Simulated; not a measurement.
# HBr2 (doublet): trial inputs and their diagnosis at distance Br1–H2 along a hydrogen transfer = 1.822 Å

2 inputs are run for HBr2 (doublet) as typed; the log has to tell whether the result can be used and what must change.

Method: the settings change from run to run; program: unnamed code, Gaussian basis.

18 further runs of the same task are left out: 18 that didn't finish.

### 1 The system

The geometry derives from fragments relaxed apart (PBE0/def2-TZVP) and kept rigid, so it is no stationary point. A hydrogen atom is moved between rigid fragments. No spin-orbit coupling is included. The filled d shell of Br may be among the frozen orbitals whatever the setting's name suggests; the logs give the count.

3 atoms, charge 0, spin multiplicity 2.

Atoms are counted from 1 here; the program's logs count them from 0.

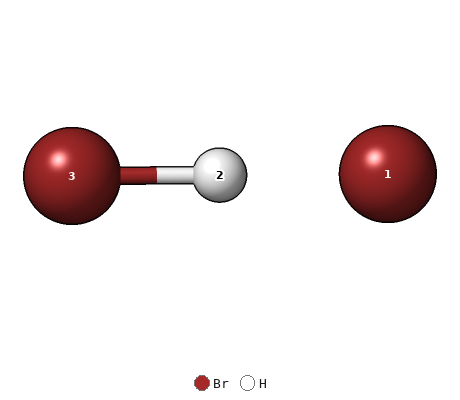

The structure; bromine red, hydrogen white; atoms are numbered from 1 in the order of the file.

### 2 Try 1

Input file in.yaml:

```yaml
crystal:
  periodic: [false, false, false]
  atoms:
    - {symbol: Br, position_ang: [0.000000, 0.000000, -1.747000]}
    - {symbol: H, position_ang: [0.000000, 0.000000, 0.075000]}
    - {symbol: Br, position_ang: [0.000000, 0.000000, 1.672000]}
basis:
  gaussian: {orbitals: STO-3G}
magnetization: {spin_polarized: false, initial_magnetization: 1}
correlation: {method: mp2, frozen_orbitals: {Br: 9}}
```

Launch:

```console
> dft run in.yaml --threads 1 --pin off --events-out ev --progress --plain --max-ram 2393MiB
```

Output:

```text
Functional definition: HF
  name "HF"
  cite "Fock, Z. Phys. 61, 126 (1930) doi:10.1007/BF01340294"
  parent pbe
  exchange = exact_x
  correlation = 0
Error: "frozen_orbitals" has no count for H
```

Wall time 0.03 s (1 thread of Arm Neoverse V1, shared host).

Diagnosis: The run was refused. The frozen-orbital counts are incomplete or too large. Cure: leave frozen_orbitals out, or give each element a count that its core has.

### 3 Try 2

Input file in.yaml:

```yaml
crystal:
  periodic: [false, false, false]
  atoms:
    - {symbol: Br, position_ang: [0.000000, 0.000000, -1.747000]}
    - {symbol: H, position_ang: [0.000000, 0.000000, 0.075000]}
    - {symbol: Br, position_ang: [0.000000, 0.000000, 1.672000]}
basis:
  gaussian: {orbitals: cc-pVDZ}
magnetization: {spin_polarized: false, initial_magnetization: 1}
correlation: {method: mp2, frozen_orbitals: {Br: 20}}
output: {forces: true}
```

Same command.

Output:

```text
Functional definition: HF
  name "HF"
  cite "Fock, Z. Phys. 61, 126 (1930) doi:10.1007/BF01340294"
  parent pbe
  exchange = exact_x
  correlation = 0
Error: "frozen_orbitals" has no count for H
```

It took 0.03 s on 1 thread of Arm Neoverse V1, shared host.

What is wrong: The run was refused. The frozen-orbital counts are incomplete or too large. Fix: leave frozen_orbitals out, or give each element a count that its core has.

### 4 Summary

| try | level | ended | cause | time |
| --- | --- | --- | --- | --- |
| 1 | MP2 on ROHF/STO-3G | refused | the frozen-orbital counts are incomplete or too large | 0.03 s |
| 2 | MP2 on ROHF/cc-pVDZ | refused | the frozen-orbital counts are incomplete or too large | 0.03 s |

2 refused.
